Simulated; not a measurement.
## C (Fd-3m):Al_C, thermodynamic levels from a 128-atom cell

Charge states of Al_C in C (Fd-3m), set against the band edges. Model: a cell of 128 host atoms with 1 C taken out and 1 Al put in.

Main program and level: unnamed code; place-levels on PBEsol runs: charge-transition levels and formation energies with image-charge correction and potential alignment at the atomic sites; PAW set soft_1.

**Measured values to reproduce.**

For C, diamond (bulk crystal), “Fermi level pinning by defects can explain the large reported carbon 1s binding energy variations in diamond” (2019, arxiv:1902.02958) quotes earlier work: band gap (band gap, experimental literature value) 5.5 eV [literature value quoted in passing in the introduction; temperature not stated].

### Step 1. Starting point

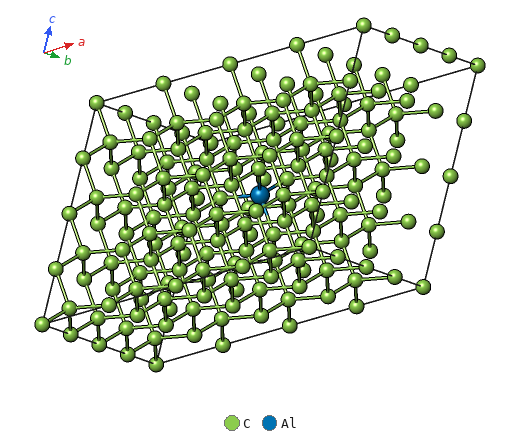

The starting structure, seen slightly off an axis (carbon green, aluminium blue). Bonds to atoms that aren't drawn are left out. Some periodic images of atoms are drawn too.

The cell holds 128 atoms: 127 C and 1 Al. Its edges and angles: a = 10.052 Å, b = 10.052 Å, c = 10.052 Å, α = 60.0°, β = 60.0°, γ = 60.0°. It derives from C (space group Fd-3m). Nearest the centre at fractional (0.500, 0.500, 0.500): Al85 at 0.00 Å, C86 at 1.54 Å, C54 at 1.54 Å, C78 at 1.54 Å, C84 at 1.54 Å, C53 at 2.51 Å, C55 at 2.51 Å, C83 at 2.51 Å.

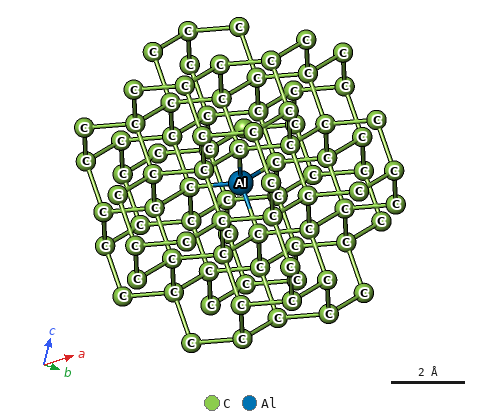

The atoms within 5 Å of the centre.

Screening for the image-charge correction: ε∞ = 5.87, ε0 = 5.87, from a response run on this crystal (DFPT, PBEsol) at that run's own cell.

The cell's shortest repeat is 10.1 Å.

### Step 2. What was run first

A transition level is the Fermi level at which two charge states cost the same, so each charge needs its own total energy, at its own relaxed structure.

Each atom starts 0.05 Å or so off its site in a random direction: a symmetric start keeps its symmetry, and would miss off-centre moves and Jahn–Teller distortions. Forces are taken at one point at (¼, ¼, ¼). The cell holds 1 electron more than the neutral one, with a uniform background that keeps it neutral on the whole.

The sampling was tested on the host first: at the k-points planned (1x1x1 shifted 0.25 0.25 0.25) its energy lies 0.034 eV an atom from the dense-mesh value, so the final energies take a denser sampling.

One of the inputs; charge, spin and start change from state to state.

qm1.relax/input.yaml reads:

```yaml
crystal:
  lattice:
    - [0.0, 7.10752372, 7.10752372]
    - [7.10752372, 0.0, 7.10752372]
    - [7.10752372, 7.10752372, 0.0]
  atoms:
    - { symbol: C, position: [0.0, 0.0, 0.0] }
    - { symbol: C, position: [0.0625, 0.0625, 0.0625] }
[... 50 atom lines left out ...]
    - { symbol: C, position: [0.25, 0.5, 0.5] }
    - { symbol: C, position: [0.3125, 0.5625, 0.5625] }
    - { symbol: C, position: [0.25, 0.5, 0.75] }
    - { symbol: C, position: [0.3125, 0.5625, 0.8125] }
[... 4 atom lines left out ...]
    - { symbol: C, position: [0.25, 0.75, 0.5] }
[... 15 atom lines left out ...]
    - { symbol: C, position: [0.5, 0.25, 0.5] }
    - { symbol: C, position: [0.5625, 0.3125, 0.5625] }
    - { symbol: C, position: [0.5, 0.25, 0.75] }
    - { symbol: C, position: [0.5625, 0.3125, 0.8125] }
[... 2 atom lines left out ...]
    - { symbol: C, position: [0.5, 0.5, 0.25] }
    - { symbol: C, position: [0.5625, 0.5625, 0.3125] }
    - { symbol: Al, position: [0.5, 0.5, 0.5] }
    - { symbol: C, position: [0.5625, 0.5625, 0.5625] }
    - { symbol: C, position: [0.5, 0.5, 0.75] }
[... 3 atom lines left out ...]
    - { symbol: C, position: [0.5, 0.75, 0.25] }
    - { symbol: C, position: [0.5625, 0.8125, 0.3125] }
    - { symbol: C, position: [0.5, 0.75, 0.5] }
[... 15 atom lines left out ...]
    - { symbol: C, position: [0.75, 0.25, 0.5] }
[... 5 atom lines left out ...]
    - { symbol: C, position: [0.75, 0.5, 0.25] }
[... 1 atom line left out ...]
    - { symbol: C, position: [0.75, 0.5, 0.5] }
[... 10 atom lines left out ...]
    - { symbol: C, position: [0.8125, 0.8125, 0.8125] }
  host:
    repeats: [4, 4, 4]
    atoms:
      - { symbol: C, position: [0.0, 0.0, 0.0] }
      - { symbol: C, position: [0.25, 0.25, 0.25] }
total_charge: -1
basis:
  ecutwfc: 420
  xc_grid: 2
hamiltonian:
  xc: pbesol
  pseudopotentials: { kind: paw, paw: { folder: soft_1 }, xc_functional: pbe }
kpoints:
  mp_grid: { grid: [1, 1, 1], shift: [0.25, 0.25, 0.25] }
scf:
  occupations: { method: fixed }
  max_iter: 80
output:
  forces: true
  charged_corrections:
    epsilon: 5.87
    static_epsilon: 5.87
    defect_position: [0.5, 0.5, 0.5]
relax:
  f_tol: 0.02
  max_steps: 80
  random_displacement: { amplitude: 0.05, seed: 6931 }
checkpoint:
  write: "../qm1.relax.run"
  compress: false
  write_wavefunctions: true
  write_every: 100000
```

Command:

```console
dft run input.yaml --threads 4 --pin off --max-ram 7536MiB --backend cpu --events-out ev --progress --plain --runs-dir out
```

The relaxed structure is kept and the sampling changed to a 2×2×2 shifted mesh.

The run of this state that the levels use, under PBEsol:

qm1.point/input.yaml reads:

```yaml
crystal:
  checkpoint: "../qm1.relax.run"
  host: checkpoint
total_charge: -1
basis:
  ecutwfc: 420
  xc_grid: 2
hamiltonian:
  xc: pbesol
  pseudopotentials: { kind: paw, paw: { folder: soft_1 }, xc_functional: pbe }
kpoints:
  mp_grid: { grid: [2, 2, 2], shift: [0.5, 0.5, 0.5] }
scf:
  occupations: { method: fermi_dirac, width: 0.01 }
  max_iter: 80
output:
  forces: true
  eigenvalues: true
  charged_corrections:
    epsilon: 5.87
    static_epsilon: 5.87
    defect_position: [0.5, 0.5, 0.5]
  eigenstates: { localisation: true }
  populations: true
  band_densities: [{ bands: [v1, v1] }, { bands: [c1, c1] }]
  write_density: true
  write_potential: true
  volumetric_format: npy
checkpoint:
  read: "../qm1.relax.run"
  write: "../qm1.point.run"
  compress: false
  write_wavefunctions: false
  write_every: 100000
```

Relaxations under PBEsol at one point at (¼, ¼, ¼); times on 4 threads of Arm Neoverse V1, shared host:

| charge | moment (μB) | occupations | outcome | steps | largest displacement against the far atoms (Å) | time |
| --- | --- | --- | --- | --- | --- | --- |
| −1 | 0 | fixed | converged | 6 | 0.23 | 1.7 min |
| 0 | 1 | fixed | converged | 13 | 0.26 | 9.8 min |
| +1 | 0 | fixed | converged | 11 | 0.27 | 3.5 min |
| +1 | 2 | fixed | converged | 7 | 0.26 | 4.4 min |

Single points under PBEsol at a 2×2×2 shifted mesh; times on 4 threads of Arm Neoverse V1, shared host:

| charge | moment (μB) | occupations | outcome | time |
| --- | --- | --- | --- | --- |
| −1 | 0 | fermi-dirac | converged | 2.3 min |
| 0 | 1 | fermi-dirac | converged | 4.8 min |
| +1 | 0 | fermi-dirac | converged | 2.5 min |
| +1 | 2 | fermi-dirac | converged | 5 min |

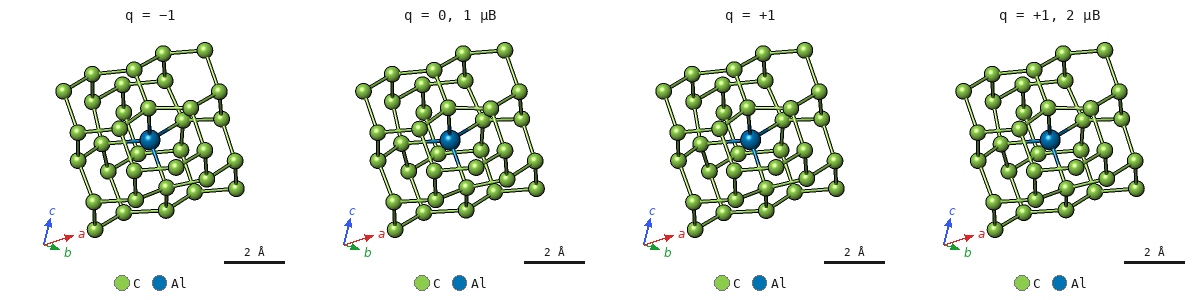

The structures near the centre after relaxation with PBEsol, by charge.

Distances (Å) from Al85 to the nearest atoms after relaxation with PBEsol:

| charge | moment (μB) | 1. | 2. | 3. | 4. | 5. | 6. |
| --- | --- | --- | --- | --- | --- | --- | --- |
| −1 | 0 | C 1.77 | C 1.77 | C 1.77 | C 1.77 | C 2.55 | C 2.55 |
| 0 | 1 | C 1.76 | C 1.77 | C 1.77 | C 1.81 | C 2.53 | C 2.54 |
| +1 | 0 | C 1.76 | C 1.78 | C 1.78 | C 1.84 | C 2.52 | C 2.52 |
| +1 | 2 | C 1.76 | C 1.80 | C 1.80 | C 1.80 | C 2.54 | C 2.54 |

### Step 3. Levels against the band edges, PBEsol

A charged cell interacts with its images and the background, and its potential has another zero than the host's. place-levels removes the first by a point-charge model, screened by the static dielectric constant since the ions have relaxed around the charge, and the second by comparing potentials at atoms far from the defect.

The host is a run of the defect-free crystal in the same cutoffs, grids and k-points, so that basis and sampling errors cancel in part in the differences. The host is run in a cell of 2 atoms on a matching mesh. Its band edges are searched through the zone by a band path, so the gap is smaller than, or equal to, that on the mesh. Chemical potentials are energies per atom of C (diamond) and Al (fcc), run with the same functional and cutoff. Carbon is taken as diamond, which semilocal functionals can put about 0.1 eV an atom over graphite.

levels.point.yaml reads:

```yaml
host:
  run: host.point.run
states: [qm1.point.run, q0_M1.point.run, qp1.point.run, qp1_M2.point.run]
geometry_from:
  qm1.point.run: qm1.relax.run
  q0_M1.point.run: q0_M1.relax.run
  qp1.point.run: qp1.relax.run
  qp1_M2.point.run: qp1_M2.relax.run
  host.point.run: host.relax.run
chemical_potentials:
  C:
    energy: -246.668769
    dataset: "<sha256 of the dataset>"
  Al:
    energy: -524.554572
    dataset: <sha256 of the dataset>
epsilon: 5.87
static_epsilon: 5.87
vertical:
  - { from: qm1.point.run, to: qm1.point_neutral.run }
  - { from: qp1.point.run, to: qp1.point_neutral.run }
  - { from: qp1_M2.point.run, to: qp1_M2.point_neutral.run }
```

Command:

```console
dft place-levels levels.point.yaml -- --threads 4 --pin off --max-ram 7536MiB
```

Numbers of over 12 decimals in the logs are rounded to 6 here.

The program printed:

```text
[... repeated set-up lines and file paths are left out, and long positions are rounded to six places ...]
(+1/0) 0.036 eV beneath the valence edge (-0.153 eV without the band-filling correction), in the valence band
(0/-1) 0.772 eV above the valence edge, 3.248 eV under the conduction edge
formation energy of charge +1: +8.128 eV with the Fermi level at the valence edge
formation energy of charge 0: +8.092 eV with the Fermi level at the valence edge
formation energy of charge -1: +8.864 eV with the Fermi level at the valence edge
vertical -1 to 0: no energy, since no alignment is typed
  the change from vertical[0].from (qm1.point.run) to vertical[0].to (qm1.point_neutral.run): by its potential at epsilon 5.87 it stands at 0.530 0.530 0.529, with an rms radius of about 2.6 Å (1.5 1.5 1.5 Å across the planes of the cell's vectors); [...]
vertical +1 to 0: no energy, since no alignment is typed
  the change from vertical[1].from (qp1.point.run) to vertical[1].to (qp1.point_neutral.run): by its potential at epsilon 5.87 it stands at 0.508 0.554 0.555, with an rms radius of about 3.5 Å (2.2 1.9 1.9 Å across the planes of the cell's vectors); [...]
vertical +1 to 0: no energy, since no alignment is typed
  the change from vertical[2].from (qp1_M2.point.run) to vertical[2].to (qp1_M2.point_neutral.run): by its potential at epsilon 5.87 it stands at 0.553 0.552 0.552, with an rms radius of about 2.5 Å (1.5 1.5 1.5 Å across the planes of the cell's vectors); [...]
  edges by pbesol, gap 4.020 eV; the host is sampled to repeats of 20.10 Å
  the defect's cells are sampled to repeats of 20.10 Å, like sampling
  charge +1: -31856.7769 eV with its correction of +0.342 eV, at epsilon 5.87, aligned at sites: -0.0535 eV, mean over 41 atomic sites at or beyond 5.03 Å from the defect at [0.5000, 0.5000, 0.5000], with -0.000001 for the charge's moments and without [...]
  states[2] (qp1.point.run): levels filled in part (TS 0.003 eV): its energy is of no whole electron's
  charge 0: +0.000 eV for its dipole among its images, +0.000 omitted
  charge -1: -31829.0905 eV with its correction of +0.288 eV, at epsilon 5.87, aligned at sites: +0.1081 eV, mean over 41 atomic sites at or beyond 5.03 Å from the defect at [0.5000, 0.5000, 0.5000], with +0.000000 for the charge's moments and without [...]
  charge +1: states[3] (qp1_M2.point.run) stands 0.002 eV higher, with a moment of 2.00 μB against 0.00
  of states[2] (qp1.point.run): it parts from the run at its places by a charge that spreads by about 2.2 Å along one vector (1.4 Å or more is wide), by its potential at epsilon 5.87, taken for that of held ions (one typed too small widens it), where the cell [...]
  of states[0] (qm1.point.run): it parts from the run at its places by a charge that spreads by about 1.5 Å along one vector (1.4 Å or more is wide), by its potential at epsilon 5.87, taken for that of held ions (one typed too small widens it), where the cell [...]
  of states[3] (qp1_M2.point.run): it parts from the run at its places by a charge that spreads by about 1.5 Å along one vector (1.4 Å or more is wide), by its potential at epsilon 5.87, taken for that of held ions (one typed too small widens it), where the [...]
  of vertical[0].from (qm1.point.run): it parts from the run at its places by a charge that spreads by about 1.5 Å along one vector (1.4 Å or more is wide), by its potential at epsilon 5.87, taken for that of held ions (one typed too small widens it), where [...]
  vertical[0].to (qm1.point_neutral.run): levels filled in part (TS 0.010 eV): its energy is of no whole electron's
  vertical[1].from (qp1.point.run): levels filled in part (TS 0.003 eV): its energy is of no whole electron's
  of vertical[1].from (qp1.point.run): it parts from the run at its places by a charge that spreads by about 2.2 Å along one vector (1.4 Å or more is wide), by its potential at epsilon 5.87, taken for that of held ions (one typed too small widens it), where [...]
  of vertical[1].to (qp1.point_neutral.run): its moments are held at its close (magnetization.spin_locking), by a field of 0.042 eV a Bohr magneton, and its energy and levels are of the state that this holds: a run that lets them go can end lower
  of vertical[2].from (qp1_M2.point.run): its moments are held at its close (magnetization.spin_locking), by a field of 0.069 eV a Bohr magneton, and its energy and levels are of the state that this holds: a run that lets them go can end lower; [...]
  vertical[2].to (qp1_M2.point_neutral.run): levels filled in part (TS 0.005 eV): its energy is of no whole electron's
```

Wall time 0.82 s (4 threads of Arm Neoverse V1, shared host).

Levels between the charges placed, in eV above the valence top:

|  | gap (eV) | (+1/0) | (0/−1) |
| --- | --- | --- | --- |
| PBEsol | 4.02 | -0.04 | 0.77 |

Corrections by state:

| charge | moment (μB) | image terms and alignment (eV) | band filling (eV) | ε used | over the lowest of its charge, as the program ranks them, band filling apart (eV) |
| --- | --- | --- | --- | --- | --- |
| +1 | 0.0 | 0.342 | -0.117 | 5.87 | 0.000 |
| 0 | 1.0 | 0.000 | - | - | 0.000 |
| −1 | 0.0 | 0.288 | - | 5.87 | 0.000 |
| +1 | 2.0 | 0.369 | - | 5.87 | 0.002 |

The charged structures listed were also run neutral, and place-levels reads from each pair, by the potential or the spins, how wide the charge is by which they differ; that can be the carrier of either run.

| charge | rms radius (Å) | spread where it is widest against the cell (Å) | wide from (Å) | reading |
| --- | --- | --- | --- | --- |
| +1 | 3.5 | 2.24 | 1.42 | wide |
| −1 | 2.6 | 1.53 | 1.42 | wide |

The neutral runs of these pairs need not share the spin of the lowest neutral state, and very wide values only mean spread over the cell.

From the program's caveats on the states, each cut to its opening words:

- charge +1: it parts from the run at its places by a charge that spreads by about 2.2 Å along one vector (1.4 Å or more is wide), by its potential at epsilon 5.87, taken [...]
- charge +1: a band-filling correction moves a carrier to the host's band edge, which changes its energy by -0.117 eV
- charge +1: its alignment with the host at atomic sites is doubtful: the mean over the far sites moves by +0.0542 eV from their farther parts to their nearer, more than [...]
- charge −1, +1 (2 μB): it parts from the run at its places by a charge that spreads by about 1.5 Å along one vector (1.4 Å or more is wide), by its potential at epsilon 5.87, taken [...]
- charge +1 (2 μB): its moments are held at its close (magnetization.spin_locking), by a field of 0.069 eV a Bohr magneton, and its energy and levels are of the state that this [...]

Chemical potentials of the elements' reference phases, run alike. Formation energy by charge state (elemental references; gap 4.02 eV):

| charge | at valence top (eV) | at conduction bottom (eV) | correction included (eV) |
| --- | --- | --- | --- |
| +1 | 8.13 | 12.15 | 0.23 |
| 0 | 8.09 | 8.09 | 0.00 |
| −1 | 8.86 | 4.84 | 0.29 |

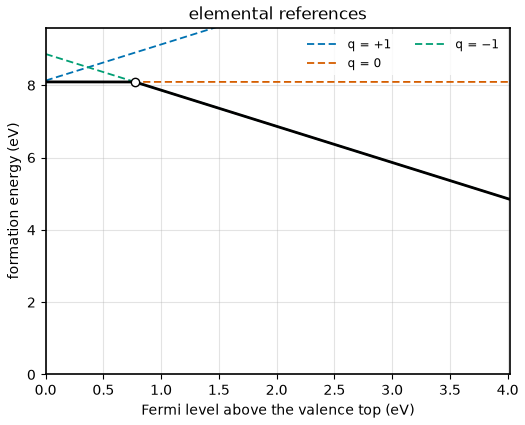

Formation energy against Fermi level; the thick line follows the lowest charge state and circles mark the transition levels.

The charge transition levels (eV, zero at the valence-band top of the host):

|  | conduction bottom | valence top |
| --- | --- | --- |
| Al_C | 4.02 | 0.00 |

|  | level | energy (eV) |
| --- | --- | --- |
| Al_C | (+1/0) | -0.04 |
| Al_C | (0/−1) | 0.77 |

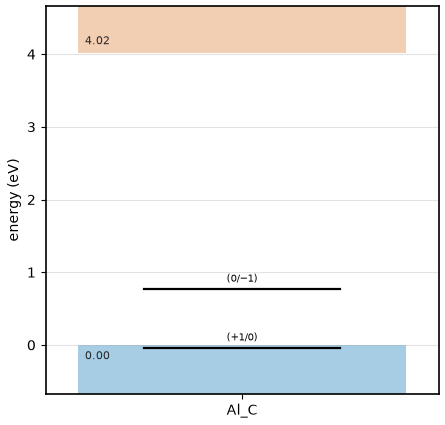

Charge transition levels. Shaded: valence and conduction bands.

### Step 4. Effect of the sampling

The relaxations' own energies give the levels at their sampling, for comparison.

levels.relax_mesh.yaml reads:

```yaml
host:
  run: host.relax.run
states: [qm1.relax.run, q0_M1.relax.run, qp1.relax.run, qp1_M2.relax.run]
chemical_potentials:
  C:
    energy: -246.668769
    dataset: "<sha256 of the dataset>"
  Al:
    energy: -524.554572
    dataset: <sha256 of the dataset>
```

Command:

```console
dft place-levels levels.relax_mesh.yaml -- --threads 4 --pin off --max-ram 7536MiB
```

The program printed:

```text
(+1/0) 0.092 eV above the valence edge, 3.919 eV under the conduction edge
(0/-1) 0.866 eV above the valence edge, 3.145 eV under the conduction edge
formation energy of charge +1: +7.847 eV with the Fermi level at the valence edge
formation energy of charge 0: +7.939 eV with the Fermi level at the valence edge
formation energy of charge -1: +8.805 eV with the Fermi level at the valence edge
  edges by pbesol, gap 4.011 eV; the host is sampled to repeats of 10.05 Å
[... the lines on each state left out ...]
```

Run time: 0.25 s. Hardware: 4 threads.

Levels between neighbouring charges, in eV above the valence top:

|  | gap (eV) | (+1/0) | (0/−1) |
| --- | --- | --- | --- |
| one point at (¼, ¼, ¼) | 4.01 | 0.09 | 0.87 |
| a 2×2×2 shifted mesh | 4.02 | -0.04 | 0.77 |

Going from one point at (¼, ¼, ¼) to a 2×2×2 shifted mesh moves the levels that carry no band-filling term by up to 0.09 eV and formation energies against the elements by up to 0.28 eV; band-filling terms, which differ between samplings, are in these energies.

### Step 5. Summary of results

```json
{
  "gap of the host": "4.02 eV (PBEsol)",
  "level (plus 1/0)": "0.04 eV below the valence top (-0.15 eV above the valence top without the band-filling term)",
  "level (0/minus 1)": "0.77 eV above the valence top",
  "lowest of the charges placed, just above the valence top (0.02 eV)": "0",
  "lowest of the charges placed, just below the conduction bottom (0.02 eV)": "−1",
  "lowest formation energy at mid-gap of the charges run, elemental references": "6.85 eV"
}
```

**Reading.** Of the charges placed (−1, 0 and +1), the lowest changes at 0.77 eV (0/−1) above the valence top, in a gap of 4.02 eV. Charges below −1 were not placed, so these runs say nothing of levels that involve them. States placed: +1 at 0 μB and 2 μB; 0 at 1 μB; −1 at 0 μB. Other spin states or structures, where not listed, weren't placed. The program finds carriers beyond a band edge of the host and adds a band-filling term at charge +1 (-0.12 eV); steps to such a charge show no bound level, and a defect level inside a band would be read the same way. Al is taken at its element; compounds, which aren't counted here, bound the chemical potentials and would shift these formation energies. Going from one point at (¼, ¼, ¼) to a 2×2×2 shifted mesh moves the levels that carry no band-filling term by up to 0.09 eV and formation energies against the elements by up to 0.28 eV; band-filling terms, which differ between samplings, are in these energies. The program doubts the alignment of potentials for at least one state, a sign that the cell is small. Keep in mind: PBEsol makes the gap too small and tends to spread out bound carriers; force components of up to 0.82 eV/Å remain in a run at the final settings.

Calculation against experiment:

```
                             quantity  measured           PBEsol
band gap (least gap of the host) (eV)       5.5  4.02 (-1.48 eV)
```

Measured values from arxiv:1902.02958 (2019).

Verdict: The band gap is off by -1.48 eV: a clear miss. Local and semilocal functionals usually give gaps below the measured ones. Zero-point and thermal motion shift the measured gap.

[Logs are printed without paths, hosts, clocks, repeated set-up lines and the standing remarks that a program may print on its own settings, such as how far it seeks lower states.]

[Hosts, paths, dates, database ids (printed as entryN), source tags and the programs' standing remarks are cut or masked in the printed files.]

[Where a table of states has a column of steps, it counts the stored structures, which are thinned; the runs took as many ionic steps or more.]

[A defect's name tells the site on which it was built; relaxed atoms can leave that site.]

[For some hosts the program warned that the k-mesh of the response run may be too coarse for force constants and the static dielectric constant; such warnings are not shown here.]
